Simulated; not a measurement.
Single-point calculation of SiO2

- system: SiO2 (P4₁2₁2, 12 atoms in the cell)
- method: DFT PBE, scalar-relativistic, plane waves, PAW, no spin polarisation

The structure derives from a Materials Project entry. It belongs to a series of runs on one base structure; here: band edges sought over the zone.

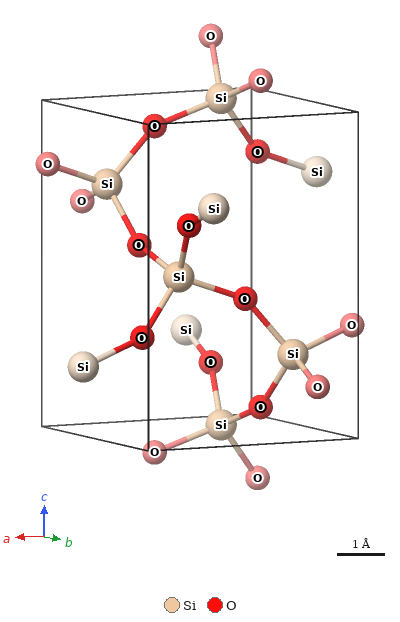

The input geometry (ball-and-stick view of the cell of the calculation, seen at an oblique angle; neighbours outside the cell are drawn fainter). An atom can appear more than once, as a periodic image.

### Input
```yaml
crystal:
  lattice:
    - [5.083271068, 0.0, 0.0]
    - [0.0, 5.083271068, 0.0]
    - [0.0, 0.0, 7.0988988238]
  atoms:
    - { symbol: Si, position: [0.706062884, 0.706062884, 0.5] }
    - { symbol: Si, position: [0.793937116, 0.206062884, 0.75] }
    - { symbol: Si, position: [0.206062884, 0.793937116, 0.25] }
    - { symbol: Si, position: [0.293937116, 0.293937116, 0.0] }
    - { symbol: O, position: [0.9063931431, 0.7588500255, 0.3257041594] }
    - { symbol: O, position: [0.0936068569, 0.2411499745, 0.8257041594] }
    - { symbol: O, position: [0.7588500255, 0.9063931431, 0.6742958406] }
    - { symbol: O, position: [0.2588500255, 0.5936068569, 0.0757041594] }
    - { symbol: O, position: [0.2411499745, 0.0936068569, 0.1742958406] }
    - { symbol: O, position: [0.4063931431, 0.7411499745, 0.4242958406] }
    - { symbol: O, position: [0.5936068569, 0.2588500255, 0.9242958406] }
    - { symbol: O, position: [0.7411499745, 0.4063931431, 0.5757041594] }
basis:
  ecutwfc: 420
  xc_grid: 2
kpoints:
  mp_grid: { grid: [6, 6, 4] }
  band_path: { path: [VBM, CBM], npoints: 2 }
hamiltonian:
  xc: pbe
scf:
  occupations: { method: gaussian, width: 0.01 }
output:
  forces: true
  stress: true
  eigenvalues: true
```

Hardware: 4 threads of Intel Xeon (Granite Rapids), 32 GiB of memory available, shared host.

Launched with:
```bash
dft run input.yaml --threads 4 --pin off --max-ram 10240MiB --backend cpu --events-out ev --progress --plain --runs-dir out
```

### What the program printed
```
Engine: dft, x86_64-unknown-linux-gnu
Pseudopotentials: kind: paw
Pseudopotential: Si, paw, valence charge 4, recommended cutoff 420 eV (normal), Si.paw
Pseudopotential: O, paw, valence charge 6, recommended cutoff 420 eV (normal), O.paw
Functional definition: PBE
  parameter kappa = 0.804
  parameter beta = 0.06672455060314922
  exchange = pbe_x(kappa = kappa, mu = beta*pi^2/3)
  correlation = pbe_c(beta = beta)
Crystal: 12 atoms, lattice volume = 183.433 Å³
Basis set: ecut = 420 eV, 3583 PW (Γ), exchange–correlation on 72×72×96 points (8 copies of the dense FFT grid, shifted against one another)
Bands: 44, of which v1, the nominal top of the filled ones, is band 32 counted from 1 (31 counted from 0)
Symmetry: 8 space group operations
Space group: P41212 (ITA 92), of the structure as read, at distance tolerance 5.7e-5 Å
k-points: 30 of 144 (time reversal used)
Non-local potential: Si, projectors of the file, l = 0: 2, l = 1: 2, l = 2: 2
Non-local potential: O, projectors of the file, l = 0: 2, l = 1: 2, l = 2: 1
PAW form: soft (Blöchl's): semilocal exchange-correlation on the pseudo side does not see the compensation charge
PAW one-centre angular grid: Si, 110 points (default); XC on 64 Gauss nodes
PAW one-centre angular grid: O, 110 points (default); XC on 64 Gauss nodes
Initial density: superposition of atomic densities (neutral atoms: chi_scale 0, normalization atom), corrected by the library's trained network
Initial wavefunctions: pseudopotential atomic-orbital guess
Functional: x = pbe(κ = 0.804, μ = 0.2195149727645171), c = pbe(β = 0.06672455060314922)
SCF iter   1: F=—  HF=-7096.378034 eV  |F-HF|=—  |Δ(HF+E_count)|=         —  Δρ=1.01e-3  dr2=6.65e-4  ethr=1.77e-3  ⟨swp⟩=7.8  Hψ=6832  notcnv=0  defer=28
preconditioner: auto → Resta (q_TF=auto, 2.289 Å⁻¹)  ε∞=2.8  [insulator: Δε(μ)=5.505 eV  Ē_g=16.432 eV  σ=0.010 eV  W_gap=1.00  n_scr=36 (ndim 8)  ℏωp=21.9 eV  f_vac=0.256  D(μ)=0.00/eV (n_scr^D=0)  ε∞_Penn≈2.8]
SCF iter   2: F=—  HF=-7096.380453 eV  |F-HF|=—  |Δ(HF+E_count)|=   2.42e-3  Δρ=4.81e-4  dr2=1.24e-4  ethr=1.04e-6  ⟨swp⟩=3.2  Hψ=3046  notcnv=0  defer=156
SCF iter   3: F=—  HF=-7096.381268 eV  |F-HF|=—  |Δ(HF+E_count)|=   8.15e-4  Δρ=1.87e-4  dr2=3.14e-5  ethr=1.94e-7  ⟨swp⟩=2.0  Hψ=2320  notcnv=0  defer=156
SCF iter   4: F=—  HF=-7096.381516 eV  |F-HF|=—  |Δ(HF+E_count)|=   2.48e-4  Δρ=3.06e-5  dr2=1.07e-6  ethr=4.90e-8  ⟨swp⟩=2.1  Hψ=2090  notcnv=0  defer=156
SCF iter   5: F=—  HF=-7096.381518 eV  |F-HF|=—  |Δ(HF+E_count)|=   2.03e-6  Δρ=9.54e-6  dr2=1.46e-7  ethr=1.68e-9  ⟨swp⟩=2.7  Hψ=2390  notcnv=0  defer=156
SCF iter   6: F=-7096.381518 eV  HF=-7096.381518 eV  |F-HF|=6.06e-9  |Δ(HF+E_count)|=   3.12e-7  Δρ=1.55e-6  dr2=4.13e-9  ethr=1.56e-10  ⟨swp⟩=12.0  Hψ=6220  notcnv=0
SCF 1 converged in 6 iterations: F = -7096.381518 eV  dr2 = 4.13e-9
  greatest PAW one-centre occupation: 0.860 electrons in one spin orbital (limit 2), on the O atom at site 11 (counted from 0), in its partial waves of l = 0
NSCF: frozen V_eff on 40 k-points
NSCF: frozen V_eff on 40 k-points
NSCF: frozen V_eff on 40 k-points
NSCF: frozen V_eff on 13 k-points
NSCF: frozen V_eff on 5 k-points
NSCF: frozen V_eff on 5 k-points
NSCF: frozen V_eff on 5 k-points
NSCF: frozen V_eff on 5 k-points
NSCF: frozen V_eff on 3 k-points
SCF converged after 6 iterations
Free energy (F): -7096.381518 eV
Harris-Foulkes:  -7096.381518 eV  (|F-HF|=6.06e-9)
Internal energy: -7096.381518 eV  (E = F + TS)
E sigma→0 (E₀):  -7096.381518 eV
Fermi energy:    3.650194 eV
--- Per-component energies (eV) ---
  E_band       = -383.461935
  E_kinetic    = 1605.526911
  E_local      = -4681.093101  (includes V_loc(G=0)·N_el)
  E_nonlocal   = 479.303335
  E_hartree    = 1732.458207
  E_xc         = -815.396139
  E_vxc        = -946.194587  (∫ρ·V_xc dr)
  E_paw        = -3324.571351  (= ΣΔE_a)
  E_vpaw       = -305.941855  (= ΣTr[D̂ρ^β])
  E_aug_tail   = 0.020801  (compensation charges beyond the density's cutoff)
  E_ewald      = -2092.630181
  E_smearing   = -0.000000  (= −TS)
  E_closure    = -0.000000  (closes the sum)
  Σ components = -7096.381518   (vs F -7096.381518, Δ=0.00e0)
--- Forces (eV/Å), atoms counted from 1 ---
  atom   1  Si     0.00028024     0.00028024     0.00000000
  atom   2  Si    -0.00028024     0.00028024     0.00000000
  atom   3  Si     0.00028024    -0.00028024    -0.00000000
  atom   4  Si    -0.00028024    -0.00028024    -0.00000000
  atom   5  O      0.00037177    -0.00006810     0.00025393
  atom   6  O     -0.00037177     0.00006810     0.00025393
  atom   7  O     -0.00006810     0.00037177    -0.00025393
  atom   8  O     -0.00006810    -0.00037177     0.00025393
  atom   9  O      0.00006810    -0.00037177    -0.00025393
  atom  10  O      0.00037177     0.00006810    -0.00025393
  atom  11  O     -0.00037177    -0.00006810    -0.00025393
  atom  12  O      0.00006810     0.00037177     0.00025393
  max |Σ_I F_I| component: 6.23e-18 eV/Å
--- Stress (GPa, compression-positive) ---
        0.002049       0.000000       0.000000
        0.000000       0.002049       0.000000
        0.000000       0.000000       0.007001
  P = ⅓ Tr σ = 0.0037 GPa (0.037 kbar)
--- Band table (eV; the first three rows and the last of 30) ---
  k-point 0: bands = ["-18.4091", "-17.5477", "-17.5477", "-16.4231", "-16.3954", "-16.3945", "-16.3794", "-16.3794", "-8.6333", "-6.5149", "-6.5149", "-4.8216", "-4.7465", "-4.7465", "-4.2806", "-4.1441", "-1.9398", "-1.9398", "-1.9292", "-1.4275", "-1.3750", "-1.1137", "-0.9233", "-0.8741", "-0.8741", "-0.3832", "-0.3832", "-0.2535", "0.2283", "0.6408", "0.6408", "0.8940", "6.4064", "9.5741", "9.5741", "9.7757", "9.7757", "10.2391", "10.5003", "11.6521", "11.6521", "11.8482", "11.8919", "12.0553"]
  k-point 1: bands = ["-18.3491", "-17.8982", "-17.1613", "-16.5248", "-16.3926", "-16.3925", "-16.3822", "-16.3811", "-8.4582", "-7.2862", "-5.7935", "-4.9239", "-4.7137", "-4.6501", "-4.3740", "-4.2407", "-1.9076", "-1.8818", "-1.8343", "-1.3737", "-1.3053", "-1.0927", "-1.0738", "-0.9385", "-0.9105", "-0.7741", "-0.1269", "0.0574", "0.2776", "0.4659", "0.5974", "0.7832", "6.7372", "8.6936", "9.7494", "10.0126", "10.2764", "10.3607", "10.3772", "11.2892", "11.3426", "11.7130", "11.8774", "12.1514"]
  k-point 2: bands = ["-18.1739", "-18.1739", "-16.7957", "-16.7957", "-16.3876", "-16.3876", "-16.3866", "-16.3866", "-7.9753", "-7.9753", "-5.2437", "-5.2437", "-4.5648", "-4.5648", "-4.4544", "-4.4544", "-1.8530", "-1.8530", "-1.5596", "-1.5596", "-1.1415", "-1.1415", "-1.0235", "-1.0235", "-1.0105", "-1.0105", "0.1545", "0.1545", "0.3979", "0.3979", "0.5032", "0.5032", "7.5968", "7.5968", "10.2305", "10.2305", "10.2511", "10.2511", "10.9395", "10.9395", "10.9967", "10.9967", "12.1736", "12.1736"]
  k-point 29: bands = ["-17.5226", "-17.5226", "-17.5226", "-17.5226", "-16.4369", "-16.4369", "-16.4369", "-16.4369", "-6.5377", "-6.5377", "-6.5377", "-6.5377", "-4.1806", "-4.1806", "-4.1806", "-4.1806", "-1.9937", "-1.9937", "-1.9937", "-1.9937", "-1.2741", "-1.2741", "-1.2741", "-1.2741", "-0.4304", "-0.4304", "-0.4304", "-0.4304", "0.2540", "0.2540", "0.2540", "0.2540", "9.9092", "9.9092", "9.9092", "9.9092", "10.4229", "10.4229", "10.4229", "10.4229", "11.1065", "11.1065", "11.1065", "11.1065"]
```

### Summary

- outcome: converged
- space group (tolerance 0.01 Å): P4₁2₁2 (92)
- electrons treated: 64
- free energy: −7096.3815 eV
- Fermi energy: 3.650 eV
- gap on the k-point mesh: 5.51 eV
- gap on the band path: 5.51 eV
- pressure: 0.00 GPa
- largest force (length of the vector): under 0.001 eV/Å
- wall time: 13 s (CPU time 51 s)
- peak memory: 0.6 GiB
